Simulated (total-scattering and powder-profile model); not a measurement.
# Distances between atoms in CsPbBr₃: the function G(r)

CsPbBr₃ in the orthorhombic space group Pnma, a = 8.244 Å, b = 11.735 Å and c = 8.198 Å. Total scattering of neutrons by this structure would give the G(r) below, computed and cut at Q = 40 Å⁻¹.

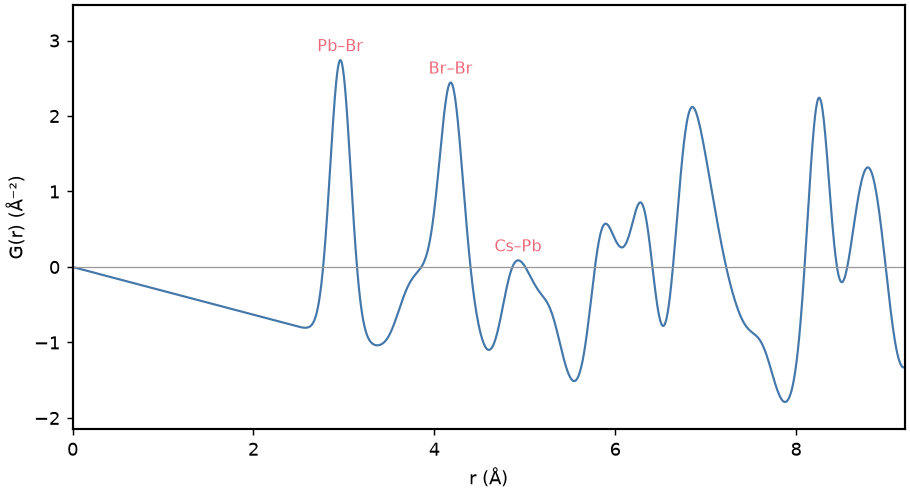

The first peak, at 2.96 Å, comes from Pb–Br pairs: in the structure Pb has six Br neighbours at 2.96 Å. Next come Cs–Br pairs at 3.68 to 3.93 Å. Below the first distance there are no pairs, so G(r) falls along −4πρ₀r, here with ρ₀ = 0.025 atoms/Å³.

| pair | distance (Å) | neighbours per first atom |
| --- | --- | --- |
| Pb–Br | 2.96 | 6 |
| Cs–Br | 3.68 to 3.93 | 6 |
| Cs–Br | 4.15 | 2 |
| Br–Br | 4.16 to 4.22 | 8 |
| Cs–Br | 4.43 | 2 |
| Br–Br | 4.83 | 0.7 |
| Cs–Pb | 4.85 | 2 |
